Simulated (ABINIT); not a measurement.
# The band structure of BaS

BaS, cubic, space group Fm3̄m (No. 225), a = 6.388 Å. The bands below were calculated in ABINIT with the LDA functional (a plane-wave cutoff of 571 eV). Dots are the computed points. Zero is the top of the valence band.

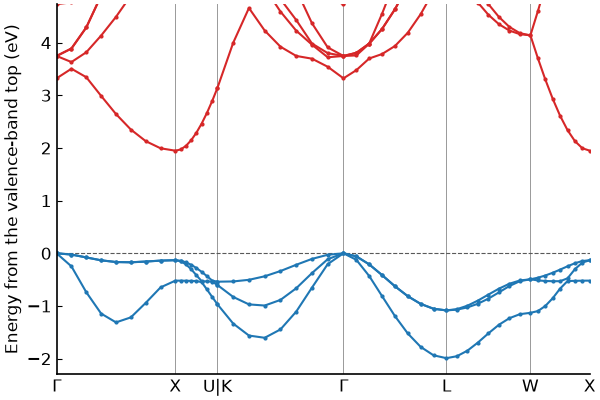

**Where on the path is the highest filled state?** At Γ.

**Where does the lowest empty state lie?** At X.

**Is the gap on this path direct, and how large is it?** Indirect, 1.95 eV; the smallest vertical gap is 2.08 eV.

Gaps from LDA tend to fall short of measured ones, often by a third or more. Spin–orbit coupling isn't included.

Wall times in the study that this comes from, which may hold more runs than are used here (ABINIT, LDA, BaS, 2 atoms, cutoff 21 Ha), all on 1 thread of Arm Neoverse V2, shared host:

| run | k-mesh | wall time |
| --- | --- | --- |
| SCF | 6×6×6 | 9.9 s |
| bands | – | 16 s |

Each time is that of one step. Some steps read the files of earlier runs, which need not all be listed here.
